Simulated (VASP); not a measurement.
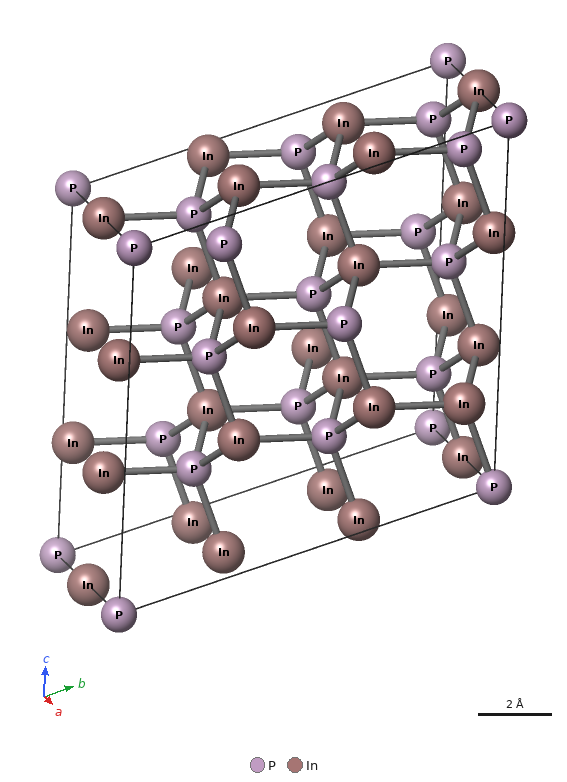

*The structure as given in the input (ball-and-stick view of the reduced cell, seen slightly off an axis). An atom can appear more than once, as a periodic image.*

**InP: single-point calculation (part 1 of 3)**

InP (defect cell, 36 atoms in the cell), computed with Kohn-Sham DFT of a periodic cell, LDA, VASP PAW LDA potentials, recommended, no spin polarisation (VASP 6.6.1).

The structure derives from an entry of the Crystallography Open Database. It belongs to a series of runs on one base structure; here: grid = ENCUT=400 dk=0.35 cell=3x3x2 ISMEAR=0 SIGMA=0.05 LREAL=Auto EDIFF=1e-06.

INCAR:
```
SYSTEM = InP
ALGO     = Fast           ! electronic algorithm
EDIFF    = 1E-6           ! SCF threshold, eV
ENCUT    = 400            ! plane-wave cutoff, eV
ISIF     = 2              ! what is computed and relaxed
ISMEAR   = 0              ! smearing method
KPAR     = 2            
LASPH    = .True.         ! aspherical terms in the spheres
LCHARG   = .False.        ! write CHGCAR
LREAL    = Auto         
LWAVE    = .False.        ! write WAVECAR
NBANDS   = 174            ! bands
NCORE    = 1            
NELM     = 120            ! most SCF steps
PREC     = Accurate       ! precision mode
SIGMA    = 0.05           ! smearing width, eV
```

KPOINTS:
```
k-points
0
Gamma
  2 2 3
  0 0 0
```

POSCAR:
```
InP
1.0
    0.0000000000      8.7915000000      8.7915000000
    8.7915000000      0.0000000000      8.7915000000
    5.8610000000      5.8610000000      0.0000000000
P In
18 18
Direct
    0.0000000000      0.0000000000      0.0000000000
    0.2500000000      0.2500000000      0.3750000000
    0.2500000000      0.2500000000      0.8750000000
    0.2500000000      0.5833333333      0.3750000000
    0.2500000000      0.5833333333      0.8750000000
    0.2500000000      0.9166666667      0.3750000000
    0.5833333333      0.2500000000      0.3750000000
    0.5833333333      0.2500000000      0.8750000000
    0.5833333333      0.5833333333      0.3750000000
    0.5833333333      0.5833333333      0.8750000000
    0.5833333333      0.9166666667      0.3750000000
    0.5833333333      0.9166666667      0.8750000000
    0.9166666667      0.2500000000      0.3750000000
    0.9166666667      0.2500000000      0.8750000000
    0.9166666667      0.5833333333      0.3750000000
    0.9166666667      0.5833333333      0.8750000000
    0.9166666667      0.9166666667      0.3750000000
    0.9166666667      0.9166666667      0.8750000000
    0.0000000000      0.0000000000      0.5000000000
    0.0000000000      0.3333333333      0.0000000000
    0.0000000000      0.3333333333      0.5000000000
    0.0000000000      0.6666666667      0.0000000000
    0.0000000000      0.6666666667      0.5000000000
    0.3333333333      0.0000000000      0.0000000000
    0.3333333333      0.0000000000      0.5000000000
    0.3333333333      0.3333333333      0.0000000000
    0.3333333333      0.3333333333      0.5000000000
    0.3333333333      0.6666666667      0.0000000000
    0.3333333333      0.6666666667      0.5000000000
    0.6666666667      0.0000000000      0.0000000000
    0.6666666667      0.0000000000      0.5000000000
    0.6666666667      0.3333333333      0.0000000000
    0.6666666667      0.3333333333      0.5000000000
    0.6666666667      0.6666666667      0.0000000000
    0.6666666667      0.6666666667      0.5000000000
    0.2500000000      0.9166666667      0.8750000000
```

Run as:
```bash
cat potpaw_LDA.64/P/POTCAR potpaw_LDA.64/In_d/POTCAR > POTCAR
mpirun -np 4 vasp_std > vasp.out
```

OSZICAR:
```
N       E                     dE             d eps       ncg     rms          rms(c)
DAV:   1     0.360486748641E+04    0.36049E+04   -0.12053E+05  2784   0.182E+03
DAV:   2     0.511149691836E+03   -0.30937E+04   -0.30708E+04  2784   0.539E+02
DAV:   3    -0.110466990452E+03   -0.62162E+03   -0.60360E+03  3084   0.249E+02
DAV:   4    -0.174870541910E+03   -0.64404E+02   -0.63477E+02  3336   0.735E+01
DAV:   5    -0.177421578454E+03   -0.25510E+01   -0.25332E+01  3504   0.134E+01    0.276E+01
RMM:   6    -0.170755494616E+03    0.66661E+01   -0.15457E+01  3077   0.953E+00    0.151E+01
RMM:   7    -0.170485298561E+03    0.27020E+00   -0.16337E+01  3454   0.628E+00    0.434E+00
RMM:   8    -0.170203655175E+03    0.28164E+00   -0.17372E+00  3122   0.545E+00    0.238E+00
RMM:   9    -0.170208840777E+03   -0.51856E-02   -0.81445E-01  3544   0.213E+00    0.135E+00
RMM:  10    -0.170217553233E+03   -0.87125E-02   -0.15741E-01  4248   0.108E+00    0.163E+00
RMM:  11    -0.170221164360E+03   -0.36111E-02   -0.37758E-02  4667   0.406E-01    0.252E+00
RMM:  12    -0.170220345157E+03    0.81920E-03   -0.97649E-03  4205   0.217E-01    0.177E+00
RMM:  13    -0.170220364991E+03   -0.19833E-04   -0.34980E-03  4289   0.124E-01    0.194E+00
RMM:  14    -0.170220511889E+03   -0.14690E-03   -0.10615E-03  4566   0.605E-02    0.195E+00
RMM:  15    -0.170220530525E+03   -0.18636E-04   -0.30314E-04  4255   0.327E-02    0.181E+00
RMM:  16    -0.170220491738E+03    0.38786E-04   -0.10792E-04  3633   0.263E-02    0.141E+00
RMM:  17    -0.170220448708E+03    0.43030E-04   -0.61970E-05  3921   0.161E-02    0.122E+00
RMM:  18    -0.170220412585E+03    0.36123E-04   -0.47687E-05  3466   0.162E-02    0.926E-01
RMM:  19    -0.170220380639E+03    0.31946E-04   -0.58475E-05  3848   0.170E-02    0.631E-01
RMM:  20    -0.170220362801E+03    0.17838E-04   -0.57472E-05  3958   0.192E-02    0.254E-01
RMM:  21    -0.170220360768E+03    0.20333E-05   -0.21170E-05  3546   0.106E-02    0.816E-02
RMM:  22    -0.170220360863E+03   -0.95162E-07   -0.47410E-06  2289   0.577E-03
   1 F= -.17022036E+03 E0= -.17021614E+03  d E =-.844434E-02
```

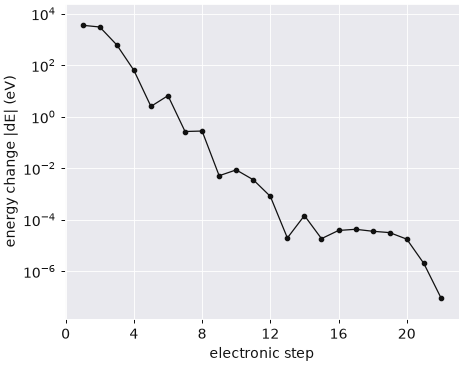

*Convergence of the self-consistent field: energy change |dE| against the electronic step.*

It takes 22 electronic steps. The density is held fixed in the first few steps, and dE rises again when its update begins.

Parts of OUTCAR:
```
SYSTEM = InP
   EDIFF = 1E-6
   ENCUT = 400
   ISIF = 2
   ISMEAR = 0
   LASPH = .True.
   LREAL = Auto
   NELM = 120
   PREC = Accurate

 Found      8 irreducible k-points:

 Following reciprocal coordinates:
            Coordinates               Weight
  0.000000  0.000000  0.000000      1.000000
  0.500000  0.000000  0.000000      1.000000
  0.000000  0.500000  0.000000      1.000000
  0.500000  0.500000  0.000000      1.000000
  0.000000  0.000000  0.333333      2.000000
  0.500000  0.000000  0.333333      2.000000
   k-points           NKPTS =      8   k-points in BZ     NKDIM =      8   number of bands    NBANDS=    174
   number of dos      NEDOS =    301   number of ions     NIONS =     36
   total plane-waves  NPLWV = 381024
   dimension x,y,z NGX =    84 NGY =   84 NGZ =   54
   dimension x,y,z NGXF=   168 NGYF=  168 NGZF=  108
   ions per type =              18  18
   NGX,Y,Z   is equivalent  to a cutoff of  11.23, 11.23, 10.83 a.u.
   NGXF,Y,Z  is equivalent  to a cutoff of  22.46, 22.46, 21.66 a.u.
 SYSTEM =  InP
   PREC   = accura    normal or accurate (medium, high low for compatibility)
   ISTART =      0    job   : 0-new  1-cont  2-samecut
   ICHARG =      2    charge: 1-file 2-atom 10-const
   ISPIN  =      1    spin polarized calculation?
   LNONCOLLINEAR =      F non collinear calculations
   LSORBIT =      F    spin-orbit coupling
   LASPH  =      T    aspherical Exc in radial PAW
   ENCUT  =  400.0 eV  29.40 Ry    5.42 a.u.  20.28 20.28 13.52*2*pi/ulx,y,z
   NELM   =    120;   NELMIN=  2; NELMDL= -5     # of ELM steps
   EDIFF  = 0.1E-05   stopping-criterion for ELM
   LREAL  =      T    real-space projection
   EDIFFG = 0.1E-04   stopping-criterion for IOM
   NSW    =      0    number of steps for IOM
   IBRION =     -1    ionic relax: 0-MD 1-quasi-New 2-CG
   NFREE  =      0    steps in history (QN), initial steepest desc. (CG)
   ISIF   =      2    stress and relaxation
   ISYM   =      2    0-nonsym 1-usesym 2-fastsym
   POTIM  = 0.5000    time-step for ionic-motion
   TEBEG  =    0.0;   TEEND  =   0.0 temperature during run
   PSTRESS=    0.0 pullay stress
   NELECT =     324.0000    total number of electrons
   NUPDOWN=      -1.0000    fix difference up-down
   EMIN   =  10.00;   EMAX   =-10.00  energy-range for DOS
   EFERMI =   0.00;   METHOD = LEGACY
   ISMEAR =     0;   SIGMA  =   0.05  broadening in eV -4-tet -1-fermi 0-gaus
   EFERMI_NEDOS =   21; number of points for ismear=-14 and -15
   IALGO  =     68    algorithm
   IMIX   =      4    mixing-type and parameters
     AMIX     =   0.40;   BMIX     =  1.00
     AMIX_MAG =   1.60;   BMIX_MAG =  1.00
  volume/ion in A,a.u.               =      25.17       169.83
  Fermi-wavevector in a.u.,A,eV,Ry     =   1.162021  2.195901 18.371846  1.350293
  Thomas-Fermi vector in A             =   2.298587
   LORBIT       =      0    0 simple, 1 ext, 2 COOP (PROOUT), +10 PAW based schemes
   GGA     = CA    functional components
   LHFCALC =     F    Hartree Fock is set to
   AEXX    =    0.0000 exact exchange contribution
   IVDW    =     0    specifies the selected vdW correction
   LEPSILON=     F    determine dielectric tensor
   LRPA    =     F    only Hartree local field effects (RPA)
 non-spin polarized calculation
 RMM-DIIS sequential band-by-band and
 Gauss-broadening in eV      SIGMA  =   0.05
  energy-cutoff  :      400.00
  volume of cell :      906.00
 maximum number of plane-waves:     16517
 NGX is ok and might be reduce to    84
   NGX = 41   NGY = 41   NGZ = 27

 number of electron     323.9999983 magnetization

 Free energy of the ion-electron system (eV)
  ---------------------------------------------------
  ext. energy  EPLUGINS =         0.00000000
  ---------------------------------------------------
  free energy    TOTEN  =      -170.22036086 eV

  energy without entropy =     -170.21191652  energy(sigma->0) =     -170.21613869

 E-fermi :   5.5015     XC(G=0):  -9.6167     alpha+bet :-11.0545

 val. band max:        5.4972700397   @ k =   0.0000   0.0000   0.3333
 cond. band min:       5.5442463063   @ k =   0.0000   0.0000   0.0000
 fundamental gap:      0.0469762665
 Fermi energy:         5.5015195128

 k-point     1 :       0.0000    0.0000    0.0000
  band No.  band energies     occupation
      1      -9.6312      2.00000
      2      -9.5904      2.00000
      3      -9.4020      2.00000
      4      -9.3939      2.00000
      5      -9.3850      2.00000
      6      -9.3821      2.00000
      7      -9.3755      2.00000
      8      -9.3549      2.00000
      9      -9.3428      2.00000
     10      -9.3313      2.00000
     11      -9.3246      2.00000
     12      -9.3243      2.00000
     13      -9.3074      2.00000
     14      -9.3033      2.00000
     15      -9.2853      2.00000
     16      -9.2770      2.00000
     17      -9.2747      2.00000
     18      -9.2630      2.00000
     19      -9.2587      2.00000
     20      -9.2388      2.00000
     21      -9.2352      2.00000
     22      -9.2323      2.00000
     23      -9.2286      2.00000
     24      -9.2146      2.00000
     25      -9.2026      2.00000
     26      -9.1885      2.00000
     27      -9.1795      2.00000
     28      -9.1787      2.00000
     29      -9.1691      2.00000
     30      -9.1625      2.00000
     31      -9.1551      2.00000
     32      -9.1510      2.00000
     33      -9.1454      2.00000
     34      -9.1430      2.00000
     35      -9.1419      2.00000
     36      -9.1359      2.00000
     37      -9.1330      2.00000
     38      -9.1272      2.00000
     39      -9.1216      2.00000
     40      -9.1205      2.00000
     41      -9.1186      2.00000
     42      -9.1156      2.00000
     43      -9.1148      2.00000
     44      -9.1101      2.00000
     45      -9.1074      2.00000
     46      -9.1063      2.00000
     47      -9.1045      2.00000
     48      -9.0998      2.00000
     49      -9.0935      2.00000
     50      -9.0916      2.00000
     51      -9.0907      2.00000
     52      -9.0881      2.00000
     53      -9.0862      2.00000
     54      -9.0812      2.00000
     55      -9.0794      2.00000
     56      -9.0648      2.00000
     57      -9.0580      2.00000
     58      -9.0542      2.00000
     59      -9.0500      2.00000
     60      -9.0412      2.00000
     61      -9.0334      2.00000
     62      -9.0300      2.00000
     63      -9.0270      2.00000
     64      -9.0254      2.00000
     65      -9.0189      2.00000
     66      -9.0122      2.00000
     67      -9.0086      2.00000
     68      -9.0052      2.00000
     69      -9.0016      2.00000
     70      -8.9929      2.00000
     71      -8.9815      2.00000
     72      -8.9750      2.00000
     73      -8.9658      2.00000
     74      -8.9629      2.00000
     75      -8.9544      2.00000
     76      -8.9475      2.00000
     77      -8.9328      2.00000
     78      -8.9252      2.00000
     79      -8.9029      2.00000
     80      -8.8988      2.00000
     81      -8.8906      2.00000
     82      -8.8849      2.00000
     83      -8.8715      2.00000
     84      -8.8122      2.00000
     85      -8.7838      2.00000
     86      -8.6452      2.00000
     87      -8.5645      2.00000
     88      -8.5323      2.00000
     89      -8.3593      2.00000
     90      -8.3171      2.00000
     91      -6.7667      2.00000
     92      -5.9997      2.00000
     93      -5.4911      2.00000
     94      -5.4068      2.00000
     95      -5.2790      2.00000
     96      -5.1022      2.00000
     97      -5.0396      2.00000
     98      -4.9800      2.00000
     99      -4.9438      2.00000
    100      -4.8318      2.00000
    101      -4.4771      2.00000
    102      -4.4315      2.00000
    103      -4.3655      2.00000
    104      -4.3504      2.00000
    105      -4.2663      2.00000
    106      -4.2439      2.00000
    107      -4.2297      2.00000
    108      -3.6003      2.00000
    109      -1.4589      2.00000
    110      -0.8311      2.00000
    111      -0.6402      2.00000
    112      -0.6146      2.00000
    113      -0.5603      2.00000
    114      -0.5219      2.00000
    115      -0.4890      2.00000
    116      -0.4367      2.00000
    117      -0.3365      2.00000
    118      -0.1116      2.00000
    119      -0.0459      2.00000
    120       0.1610      2.00000
    121       0.2427      2.00000
    122       0.3280      2.00000
    123       0.4241      2.00000
    124       0.5974      2.00000
    125       0.9047      2.00000
    126       1.4022      2.00000
    127       1.5683      2.00000
    128       1.6476      2.00000
    129       1.7222      2.00000
    130       1.8370      2.00000
    131       2.1004      2.00000
    132       2.1651      2.00000
    133       2.2090      2.00000
    134       2.3522      2.00000
    135       2.5750      2.00000
    136       2.6168      2.00000
    137       2.7714      2.00000
    138       2.8987      2.00000
    139       2.9082      2.00000
    140       2.9500      2.00000
    141       2.9776      2.00000
    142       2.9947      2.00000
    143       3.0888      2.00000
    144       3.1108      2.00000
    145       3.2705      2.00000
    146       3.2888      2.00000
    147       3.4734      2.00000
    148       3.8217      2.00000
    149       3.9468      2.00000
    150       3.9558      2.00000
    151       4.0045      2.00000
    152       4.0226      2.00000
    153       4.1062      2.00000
    154       4.1802      2.00000
    155       4.2125      2.00000
    156       4.2414      2.00000
    157       4.2445      2.00000
    158       4.6075      2.00000
    159       4.7349      2.00000
    160       4.8030      2.00000
    161       5.0529      2.00000
    162       5.5442      0.22686
    163       5.7253      0.00000
    164       5.8078      0.00000
    165       6.0840      0.00000
    166       6.3961      0.00000
    167       6.4805      0.00000
    168       6.6264      0.00000
    169       6.7675      0.00000
    170       6.8142      0.00000
    171       6.9366      0.00000
    172       7.0513      0.00000
    173       7.1194      0.00000
    174       7.3740      0.00000

 k-point     2 :       0.5000    0.0000    0.0000
  band No.  band energies     occupation
      1      -9.6311      2.00000
      2      -9.5903      2.00000
      3      -9.4054      2.00000
      4      -9.3959      2.00000
      5      -9.3857      2.00000
      6      -9.3804      2.00000
      7      -9.3764      2.00000
      8      -9.3600      2.00000
      9      -9.3395      2.00000
     10      -9.3301      2.00000
     11      -9.3238      2.00000
     12      -9.3112      2.00000
     13      -9.3057      2.00000
     14      -9.3001      2.00000
     15      -9.2913      2.00000
     16      -9.2851      2.00000
     17      -9.2788      2.00000
     18      -9.2647      2.00000
     19      -9.2499      2.00000
     20      -9.2376      2.00000
     21      -9.2341      2.00000
     22      -9.2294      2.00000
     23      -9.2260      2.00000
     24      -9.2132      2.00000
     25      -9.2016      2.00000
     26      -9.1876      2.00000
     27      -9.1799      2.00000
     28      -9.1785      2.00000
     29      -9.1697      2.00000
     30      -9.1621      2.00000
     31      -9.1542      2.00000
     32      -9.1490      2.00000
     33      -9.1459      2.00000
     34      -9.1434      2.00000
     35      -9.1411      2.00000
     36      -9.1384      2.00000
     37      -9.1359      2.00000
     38      -9.1270      2.00000
     39      -9.1236      2.00000
     40      -9.1225      2.00000
     41      -9.1205      2.00000
     42      -9.1171      2.00000
     43      -9.1162      2.00000
     44      -9.1126      2.00000
     45      -9.1075      2.00000
     46      -9.1067      2.00000
     47      -9.1050      2.00000
     48      -9.1004      2.00000
     49      -9.0949      2.00000
     50      -9.0926      2.00000
     51      -9.0898      2.00000
     52      -9.0883      2.00000
     53      -9.0854      2.00000
     54      -9.0805      2.00000
     55      -9.0794      2.00000
     56      -9.0648      2.00000
     57      -9.0584      2.00000
     58      -9.0544      2.00000
     59      -9.0502      2.00000
     60      -9.0415      2.00000
     61      -9.0338      2.00000
     62      -9.0308      2.00000
     63      -9.0270      2.00000
     64      -9.0251      2.00000
     65      -9.0188      2.00000
     66      -9.0109      2.00000
     67      -9.0098      2.00000
     68      -9.0045      2.00000
     69      -9.0009      2.00000
     70      -8.9913      2.00000
     71      -8.9806      2.00000
     72      -8.9748      2.00000
     73      -8.9657      2.00000
     74      -8.9629      2.00000
     75      -8.9546      2.00000
```
